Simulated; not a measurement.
# Charge state 0 of V_Na in Na2WO4 (Fd-3m), part 2 of 2

How does the lattice of Na2WO4 (Fd-3m) respond to V_Na at charge 0, and which states lie at the filling edge? The model is a cell of 56 host atoms with 1 Na taken out.

Plane-wave PAW DFT, PBEsol and r2SCAN; relaxation and single points of a defect supercell.

So far: Set-up; Relaxation, PBEsol.

## 2. Relaxation, PBEsol (continued)

Level of this step: plane-wave PAW DFT, PBEsol; relaxation of all atoms of a defect supercell.

Relaxation path:

| step | energy less that of the first step (eV) | largest force component (eV/Å) |
| --- | --- | --- |
| 1 | 0.0000 | 5.1330 |
| 2 | -1.5284 | 1.0255 |
| 3 | -1.6678 | 0.2605 |
| 4 | -1.7040 | 0.1263 |
| 5 | -1.7064 | 0.0337 |
| 6 | -1.7068 | 0.0233 |
| 7 | -1.7069 | 0.0096 |

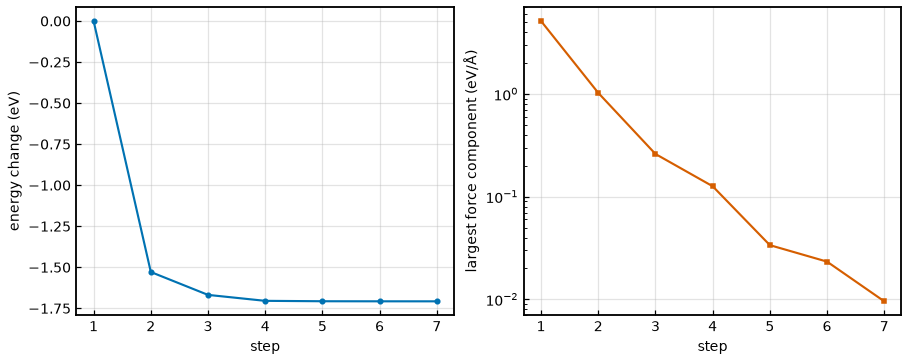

Energy and largest force along the relaxation.

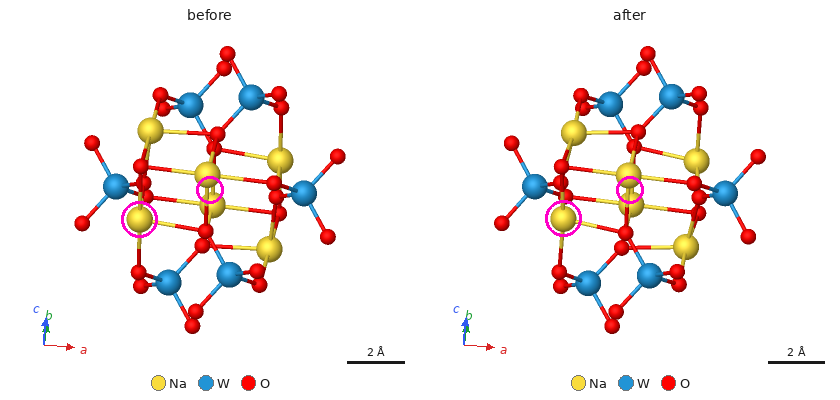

Before and after: the atoms that start within 5 Å of the centre. Na14, which moves most, is ringed if it is among them. A ring with no atom in it marks the empty centre.

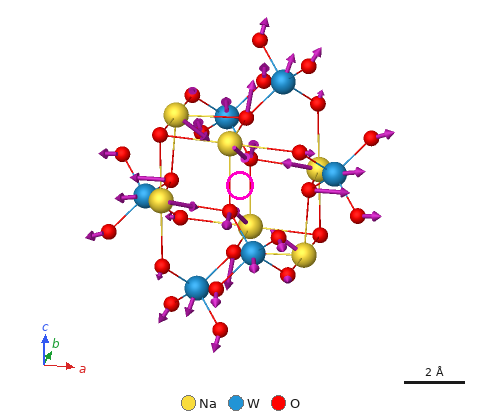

Displacements in the relaxation from the typed sites near the centre, exaggerated, the mean shift taken out; the longest in the cell stands for 0.14 Å. A ring marks the centre wherever it is empty.

The atoms that moved most (Å, from the sites as typed, ahead of the random displacement, the mean shift of all atoms taken out):

| atom | dx | dy | dz | length |
| --- | --- | --- | --- | --- |
| Na14 | 0.095 | 0.095 | -0.045 | 0.141 |
| Na13 | -0.094 | -0.095 | 0.045 | 0.141 |
| O27 | -0.013 | 0.138 | 0.008 | 0.139 |
| O42 | 0.014 | -0.137 | -0.008 | 0.138 |
| O46 | -0.135 | 0.015 | -0.010 | 0.136 |
| O28 | 0.134 | -0.017 | 0.010 | 0.135 |
| Na3 | 0.094 | 0.040 | -0.083 | 0.132 |
| Na8 | -0.040 | -0.094 | 0.083 | 0.132 |

The largest force component ends at 0.0096 eV/Å, within the tolerance of 0.02 eV/Å. The energy fell by 1.71 eV, counted from the randomly displaced start.

The atoms nearest to the centre after the run:

| atom | distance (Å) |
| --- | --- |
| O54 | 2.509 |
| O38 | 2.514 |
| O46 | 2.522 |
| O42 | 2.524 |
| O28 | 2.526 |
| O27 | 2.529 |
| Na14 | 3.084 |
| Na13 | 3.090 |
| Na3 | 3.092 |
| Na7 | 3.093 |
| Na8 | 3.099 |
| Na1 | 3.100 |

## 3. Single point

The relaxed structure is kept and the sampling changed to a 2×2×2 shifted mesh. This run also reports how far each state near the gap is spread, and the spin density at the nuclei.

The sampling is now a 2×2×2 shifted mesh.

The input, q0_M1.point/input.yaml:

```yaml
crystal:
  checkpoint: "../q0_M1.relax.run"
  host: checkpoint
basis:
  ecutwfc: 420
  xc_grid: 2
hamiltonian:
  xc: pbesol
kpoints:
  mp_grid: { grid: [2, 2, 2], shift: [0.5, 0.5, 0.5] }
magnetization:
  spin_polarized: true
  initial_magnetization: 1
  spin_locking: { lock_magnetization: hard }
scf:
  occupations: { method: fermi_dirac, width: 0.01 }
  max_iter: 80
output:
  forces: true
  eigenvalues: true
  charged_corrections:
    epsilon: 2.87
    static_epsilon: 6.09
    defect_position: [0.875, 0.375, 0.625]
  eigenstates: { localisation: true }
  populations: true
  efg: {}
checkpoint:
  read: "../q0_M1.relax.run"
  write: "../q0_M1.point.run"
  compress: false
  write_wavefunctions: false
  write_every: 100000
```

The run is started by

```console
$ dft run input.yaml --threads 4 --pin off --max-ram 7536MiB --backend cpu --events-out ev --progress --plain --runs-dir out
```

Numbers of over 12 decimals in the logs are rounded to 6 here.

Log:

```text
[...]
crystal.checkpoint: the structure is that of <dir>, a `relax` run, at its step 7: its result, under pbesol at a charge of 0 e; 55 atoms read, 0 with a starting moment; crystal.structure_sha256 for this input is
W: output.efg is read without spin–orbit coupling, which moves field gradients at and beside such atoms by some per cent and up to a factor of two; PAW files take it under magnetization.noncollinear and magnetization.spin_orbit
[...]
Crystal: 55 atoms, lattice volume = 755.835 Å³
Basis set: ecut = 420 eV, 14771 PW (Γ), exchange–correlation on 128×128×128 points (8 copies of the dense FFT grid, shifted against one another)
Bands: 275, of which v1, the nominal top of the filled ones, is band 220 counted from 1 (219 counted from 0)
Symmetry: 1 space group operations
[...]
k-points: 4 of 8 (time reversal used)
[...]
Stability of the state it starts from, as read at its close in the collinear treatment: not read negative (Ritz values of 1 − χ₀K, real part plus size of imaginary part, from 0.79 to 0.90, by its mixing steps under no symmetry); [...]
Starting moments: Σ|m| = 1 μB on 55 of 55 sites; this step starts from the density that it was given
[...]
iter 1 solved again at ethr=5.75e-5 eV; its pass at ethr=3.10e-3 eV (dr2=2.52e-1 eV) is discarded
SCF iter   1: F=—  HF=-122172.273464 eV  |F-HF|=—  |Δ(HF+E_count)|=         —  Δρ=5.39e-3 (↑2.68e-5 ↓5.39e-3)  dr2=2.52e-1  dr2_m=5.03e-2  M=1.000 μB ∫|m|=1.220 μB  β_m=0.30  ethr=5.75e-5  ⟨swp⟩=4.0  Hψ=12586  notcnv=0
[...]
spin=Collinear: Kerker preconditioning applied to the charge; magnetization (m = ρ↑ − ρ↓) channel mixes plain (no charge-response kernel on spin).
SCF iter   2: F=—  HF=-122172.264516 eV  |F-HF|=—  |Δ(HF+E_count)|=   8.95e-3  Δρ=1.35e-3 (↑9.22e-4 ↓1.35e-3)  dr2=2.05e-2  dr2_m=2.41e-3  M=1.000 μB ∫|m|=1.206 μB  β_m=0.29  ethr=5.74e-5  ⟨swp⟩=2.0  Hψ=2665  notcnv=0
[...]
SCF iter  22: F=-122172.263086 eV  HF=-122172.263086 eV  |F-HF|=1.57e-9  |Δ(HF+E_count)|=  2.91e-10  Δρ=4.20e-7 (↑2.09e-7 ↓4.20e-7)  dr2=2.72e-9  dr2_m=4.20e-10  M=1.000 μB ∫|m|=1.203 μB  ethr=2.33e-12  ⟨swp⟩=2.0  Hψ=3605  notcnv=0
SCF 1 converged in 22 iterations: F = -122172.263086 eV  dr2 = 2.72e-9
[...]
SCF converged after 22 iterations
[...]
Magnetization: 1.0000 μB (220.0000 up, 219.0000 down)
Absolute magnetization: 1.2031 μB (∫|ρ↑−ρ↓|, with the PAW one-centre terms)
[...]
Per-site moments (μB) at R_I (Å): [(5.691620611128111e-5, 0.959680), (6.15493854276153e-5, 0.980348), (5.5561346032595514e-5, 0.959738), [... 52 left out ...]
Free energy (F): -122172.263086 eV
[...]
Internal energy: -122172.250136 eV  (E = F + TS)
E sigma→0 (E₀):  -122172.256611 eV
Entropy (-TS):   -0.012950 eV (-0.235 meV/atom)
Fermi energy:    4.105638 (↑ 6.706621, ↓ 4.105603) eV
[...]
--- Forces (eV/Å), atoms counted from 1 ---
  atom   1  Na     0.01710605    -0.00728939     0.01107333
  atom   2  Na     0.00183068     0.01841992    -0.00743548
  atom   3  Na    -0.01718920     0.00708993    -0.00966812
  [... 3 atoms left out ...]
  atom   7  Na     0.00851562    -0.01738572    -0.01105729
  [... 5 atoms left out ...]
  atom  13  Na     0.00500103     0.00469738    -0.01410668
  atom  14  Na    -0.00513803    -0.00542937     0.01375073
  [... 12 atoms left out ...]
  atom  27  O      0.00332538    -0.01266207     0.01051553
  atom  28  O      0.00617313    -0.00279318     0.01639863
  [... 9 atoms left out ...]
  atom  38  O      0.07679111     0.06959915     0.07220467
  [... 3 atoms left out ...]
  atom  42  O      0.00141159     0.00450100    -0.01593164
  [... 3 atoms left out ...]
  atom  46  O      0.00133587    -0.00095075    -0.01041366
  [... 7 atoms left out ...]
  atom  54  O     -0.07800836    -0.07089481    -0.07402846
  [... 1 atom left out ...]
  max |Σ_I F_I| component: 2.16e-5 eV/Å
--- PAW observables at the nuclei: V_zz in 10²¹ V/m², potentials from the cell's mean, atoms counted from 1 ---
  [... 4 lines on atoms farther from the defect left out ...]
  atom   3  Na V_zz =    +0.976200   η = 0.2308   by run symmetry: allowed
            electrostatic potential = -979.637092 V   contact ρ = 5875.973539 e/Å³   contact ρ_s (e/Å³): all electrons -0.007547, valence -0.007131
  [... 6 lines on atoms farther from the defect left out ...]
  atom   7  Na V_zz =    +0.975036   η = 0.2363   by run symmetry: allowed
[...]
atom  13  Na V_zz =    +0.972351   η = 0.2506   by run symmetry: allowed
[...]
atom  14  Na V_zz =    +0.972547   η = 0.2501   by run symmetry: allowed
[...]
atom  27  O  V_zz =    -1.306443   η = 0.0517   by run symmetry: allowed
[...]
atom  28  O  V_zz =    -1.357786   η = 0.1112   by run symmetry: allowed
[...]
atom  38  O  V_zz =    -1.050593   η = 0.2819   by run symmetry: allowed
[...]
atom  42  O  V_zz =    -1.327232   η = 0.0722   by run symmetry: allowed
[...]
atom  46  O  V_zz =    -1.340056   η = 0.0945   by run symmetry: allowed
[...]
atom  54  O  V_zz =    -1.048488   η = 0.2872   by run symmetry: allowed
[...]
--- Band table (eV; the first three rows and the last of 8) ---
[...]
[... further k-points left out ...]
--- Löwdin populations: 55 sites ---
  site symbol       q [e]    m [muB]
     0     Na      8.2599    -0.0008
     1     Na      8.2622    -0.0006
     2     Na      8.2599    -0.0008
  [... 3 atoms left out ...]
     6     Na      8.2598    -0.0008
  [... 5 atoms left out ...]
    12     Na      8.2603    -0.0009
    13     Na      8.2603    -0.0009
  [... 12 atoms left out ...]
    26      O      6.6585     0.0620
    27      O      6.6577     0.0646
  [... 9 atoms left out ...]
    37      O      6.6617     0.0475
  [... 3 atoms left out ...]
    41      O      6.6583     0.0631
  [... 3 atoms left out ...]
    45      O      6.6577     0.0636
  [... 7 atoms left out ...]
    53      O      6.6617     0.0473
  [... 1 atom left out ...]
  spilling = 0.004620 (of n_electrons = 439.000000)
```

Elapsed: 3.9 min, on 4 threads of Arm Neoverse V1, shared host; peak memory 4.2 GiB; 15 min of CPU time.

In the SCF lines HF is the Harris–Foulkes energy and dr2 the Hartree energy of the density residual, in eV; the loop may stop once dr2 is under the threshold and the program's other checks hold. Hψ counts applications of the Hamiltonian.

Under PBEsol at a 2×2×2 shifted mesh the largest force component on this structure is 0.17 eV/Å, so it isn't at rest in these settings.

From eigenstates.tsv, first k-point; energies on the run's zero. The participation number counts the atoms that a state is spread over, of 55; bands count from 0.

| spin | band | energy (eV) | occupation | participation | largest share on | share |
| --- | --- | --- | --- | --- | --- | --- |
| down | 213 | 4.008 | 1.00 | 23.6 | O31 | 0.06 |
| down | 214 | 4.017 | 1.00 | 20.4 | O50 | 0.12 |
| down | 215 | 4.044 | 1.00 | 24.1 | O27 | 0.08 |
| down | 216 | 4.053 | 0.99 | 16.4 | O54 | 0.13 |
| down | 217 | 4.069 | 0.98 | 28.6 | O38 | 0.06 |
| down | 218 | 4.087 | 0.87 | 22.3 | O38 | 0.10 |
| down | 219 | 4.122 | 0.16 | 21.5 | O32 | 0.07 |
| down | 220 | 9.392 | 0.00 | 17.8 | W17 | 0.14 |
| down | 221 | 9.393 | 0.00 | 16.4 | W22 | 0.14 |
| down | 222 | 9.418 | 0.00 | 22.1 | W17 | 0.09 |
| down | 223 | 9.427 | 0.00 | 21.6 | W18 | 0.09 |
| up | 214 | 3.957 | 1.00 | 26.3 | O50 | 0.08 |
| up | 215 | 3.968 | 1.00 | 21.7 | O38 | 0.10 |
| up | 216 | 3.969 | 1.00 | 27.7 | O46 | 0.06 |
| up | 217 | 4.010 | 1.00 | 25.6 | O38 | 0.08 |
| up | 218 | 4.027 | 1.00 | 28.7 | O33 | 0.06 |
| up | 219 | 4.030 | 1.00 | 28.3 | O30 | 0.05 |
| up | 220 | 9.380 | 0.00 | 21.1 | W17 | 0.11 |
| up | 221 | 9.383 | 0.00 | 14.7 | W17 | 0.16 |
| up | 222 | 9.404 | 0.00 | 22.6 | W17 | 0.08 |
| up | 223 | 9.416 | 0.00 | 21.5 | W18 | 0.09 |
| up | 224 | 9.418 | 0.00 | 22.0 | W22 | 0.08 |

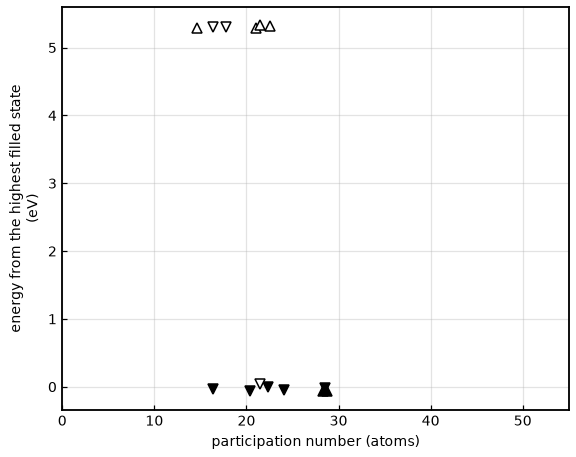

States next to the filling edge at the first k-point: energy against spread. Filled marks are occupied, open marks empty; triangles up and down are the spins.

Valence electrons by atom (Löwdin), nearest atoms first, with the excess over far atoms of the same element, which can also hold differences between inequivalent host sites (the log counts sites from 0):

| atom | distance from the centre (Å) | electrons | excess |
| --- | --- | --- | --- |
| O54 | 2.51 | 6.662 | -0.067 |
| O38 | 2.51 | 6.662 | -0.067 |
| O46 | 2.52 | 6.658 | -0.071 |
| O42 | 2.52 | 6.658 | -0.070 |
| O28 | 2.53 | 6.658 | -0.071 |
| O27 | 2.53 | 6.658 | -0.070 |
| Na14 | 3.08 | 8.260 | -0.004 |
| Na13 | 3.09 | 8.260 | -0.004 |

The largest moments in the atoms' spheres: O28 0.05, O46 0.05, O42 0.05, O27 0.05, O51 0.05, O32 0.05 μB.

Contact couplings A = (2/3) μ0 ge μB gN μN ρs / (2S h), for each element's most abundant magnetic isotope:

| atom | isotope | distance from the centre (Å) | contact spin density (e/Å³) | A (MHz) |
| --- | --- | --- | --- | --- |
| W16 | 183W | 3.87 | -0.276 | -7.7 |
| W23 | 183W | 3.87 | -0.275 | -7.7 |
| W20 | 183W | 3.87 | -0.272 | -7.6 |
| W19 | 183W | 3.87 | -0.271 | -7.6 |
| W18 | 183W | 3.85 | -0.227 | -6.3 |
| W21 | 183W | 3.85 | -0.226 | -6.3 |
| W22 | 183W | 5.92 | -0.150 | -4.2 |
| W17 | 183W | 5.93 | -0.150 | -4.2 |
| Na13 | 23Na | 3.09 | -0.00776 | -1.4 |
| Na14 | 23Na | 3.08 | -0.00776 | -1.4 |

## 4. Single point on the relaxed structure, r2SCAN

r2SCAN on the same structure is run to see how far the result rests on the functional, though not on the errors that semilocal functionals share; the sampling changes too, to one point at (¼, ¼, ¼), so differences hold both changes.

The sampling is now one point at (¼, ¼, ¼).

The input, q0_M1.r2scan/input.yaml:

```yaml
crystal:
  checkpoint: "../q0_M1.relax.run"
  host: checkpoint
basis:
  ecutwfc: 500
  xc_grid: 2
hamiltonian:
  xc: r2scan
kpoints:
  mp_grid: { grid: [1, 1, 1], shift: [0.25, 0.25, 0.25] }
magnetization:
  spin_polarized: true
  initial_magnetization: 1
  spin_locking: { lock_magnetization: hard }
scf:
  occupations: { method: fermi_dirac, width: 0.01 }
  max_iter: 80
output:
  forces: true
  eigenvalues: true
  charged_corrections:
    epsilon: 2.87
    static_epsilon: 6.09
    defect_position: [0.875, 0.375, 0.625]
checkpoint:
  write: "../q0_M1.r2scan.run"
  compress: false
  write_wavefunctions: false
  write_every: 100000
```

Log:

```text
[...]
Warning: This run holds its total moment fixed (magnetization.spin_locking.lock_magnetization: hard) and mixes its density by anderson or broyden (scf.mixing.algorithm, typed or taken by auto). [...]
[...]
Crystal: 55 atoms, lattice volume = 755.835 Å³
Basis set: ecut = 500 eV, 19213 PW (Γ), exchange–correlation on 144×144×144 points (8 copies of the dense FFT grid, shifted against one another)
Bands: 275, of which v1, the nominal top of the filled ones, is band 220 counted from 1 (219 counted from 0)
Symmetry: 1 space group operations
[...]
k-points: 1
[...]
Starting moments: Σ|m| = 1 μB on 55 of 55 sites
[...]
Fermi energy:    3.789796 (↑ 6.580615, ↓ 3.789795) eV
[...]
--- Forces (eV/Å), atoms counted from 1 ---
  atom   1  Na     0.01707519     0.00759109    -0.00763839
  atom   2  Na     0.00676056     0.00100283     0.00552879
  atom   3  Na    -0.01755246    -0.00770002     0.00864220
  [... 3 atoms left out ...]
  atom   7  Na    -0.00699511    -0.01816963     0.00769116
  [... 5 atoms left out ...]
  atom  13  Na     0.01171667     0.01268271    -0.00995697
  atom  14  Na    -0.01266744    -0.01320972     0.00975534
  [... 12 atoms left out ...]
  atom  27  O     -0.06962894     0.03949223     0.06269847
  atom  28  O      0.05378802    -0.07177287     0.06461756
  [... 9 atoms left out ...]
  atom  38  O     -0.03564120    -0.04373180    -0.03128905
  [... 3 atoms left out ...]
  atom  42  O      0.07155296    -0.04446423    -0.06512206
  [... 3 atoms left out ...]
  atom  46  O     -0.04918755     0.07019782    -0.06121020
  [... 7 atoms left out ...]
  atom  54  O      0.03486669     0.04228038     0.02984761
  [... 1 atom left out ...]
  max |Σ_I F_I| component: 3.62e-3 eV/Å
--- Band table (eV) ---
[...]
[key lines of the parts left out:]
SCF converged after 23 iterations
Magnetization: 1.0000 μB (220.0000 up, 219.0000 down)
Free energy (F): -123744.413290 eV
```

Elapsed: 2.3 min, on 4 threads; peak memory 3.1 GiB.

Under r2SCAN at one point at (¼, ¼, ¼) the largest force component on this structure is 0.11 eV/Å, so it isn't at rest in these settings. Filled and empty levels lie 0.03 eV apart, against 0.00 eV under PBEsol at the same k-points.

The largest moments in the atoms' spheres: O28 0.07, O46 0.06, O42 0.06, O27 0.06, O51 0.06, O32 0.06 μB.

## 5. Outcome

| Item | Value |
| --- | --- |
| charge | 0 |
| total moment | 1.00 μB, locked in the input |
| energy gained in the first finished relaxation of this state as set up | 1.71 eV, from the randomly displaced start |
| largest displacement from the ideal sites (PBEsol) | 0.14 Å |
| atoms nearest to the centre (PBEsol) | O 2.51, O 2.51, O 2.52, O 2.52, O 2.53, O 2.53 Å |
| states at the filling edge | filled in part |
| largest moment in an atom's sphere | 0.05 μB on O28; 5 others come within a tenth of that |
| largest moment in an atom's sphere | 0.07 μB on O28; 3 others come within a tenth of that |

At charge 0 the cell relaxes by 1.71 eV from its start (a figure that depends in part on that start) in its first finished relaxation; after the last one (PBEsol) atoms stand up to 0.14 Å from the ideal sites. place-levels (PBEsol) holds charge 0 at 1 μB, and puts (+1/0) at 0.00 eV (with band filling) and (0/−1) at 0.26 eV above the valence top, with a gap of 4.98 eV. The energy fell by 1.707 eV from the randomly displaced start; against the sites as typed, Na14 ends farthest off, by 0.14 Å, once the mean shift is taken out. Under PBEsol at a 2×2×2 shifted mesh the largest force component on this structure is 0.17 eV/Å, so it isn't at rest in these settings. Under PBEsol at a 2×2×2 shifted mesh, some levels at the filling edge are filled in part, under a smearing of 0.01 eV. Under PBEsol the spin or a carrier reads as spread out; as far as it is, those hyperfine couplings shrink as the cell grows and aren't those of a centre alone. What this leaves open: PBEsol makes the gap too small and tends to spread out bound carriers; spin–orbit coupling, which can matter with heavy atoms, is left out; force components of up to 0.17 eV/Å remain in a run at the final settings.

[Logs are printed without paths, hosts, clocks, repeated set-up lines and the standing remarks that a program may print on its own settings, such as how far it seeks lower states.]

[Hosts, paths, dates, database ids (printed as entryN), source tags and the programs' standing remarks are cut or masked in the printed files.]

[A defect's name tells the site on which it was built; relaxed atoms can leave that site.]

[For some hosts the program warned that the k-mesh of the response run may be too coarse for force constants and the static dielectric constant; such warnings are not shown here.]
